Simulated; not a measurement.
# Effective band structure of Cs₂AgF₄

Cs₂AgF₄, orthorhombic, space group Cmce (No. 64), with a = 14.291 Å, b = 6.435 Å and c = 6.434 Å. The primitive cell is twice as large as that of a simpler lattice with seven atoms a cell, if the small shifts of its atoms are ignored. Each dot is a state; its area is the share of a small-cell state that it holds at that k. Calculated with the LDA functional (a plane-wave cutoff of 420 eV and 4 × 4 × 4 k-points). Zero is the Fermi level. Labels are those of the small cell's zone, taken as ideal.

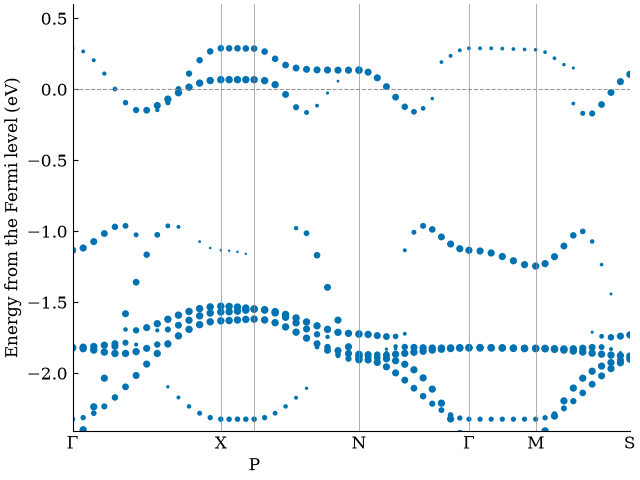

Levels that hold at least 0.8 of a state, those at one energy counted together, carry 75 % of the filled weight down to −2.4 eV, fragments under one half 9 %. So the simple lattice's filled bands show through clearly. Deeper bands aren't counted, and may be mixed less or more.

**Why are some of the bands faint?** The true cell is two times as large, so two wave vectors of the small cell fold onto one, and the distortion mixes their states. A state's shares over them add up to one. A state that is faint here has its weight at the others. Shares near one half mark states that the distortion mixes from the two.

Spin–orbit coupling is left out. The run says nothing on whether this crystal structure is the stable one.

Measured cost: 65 s on 4 threads of Arm Neoverse V1, shared host (SCF, states at listed k-points, bands and DOS, LDA, Cs2AgF4, 14 atoms, k-mesh 4×4×4, cutoff 420 eV, dense mesh 6×6×6).
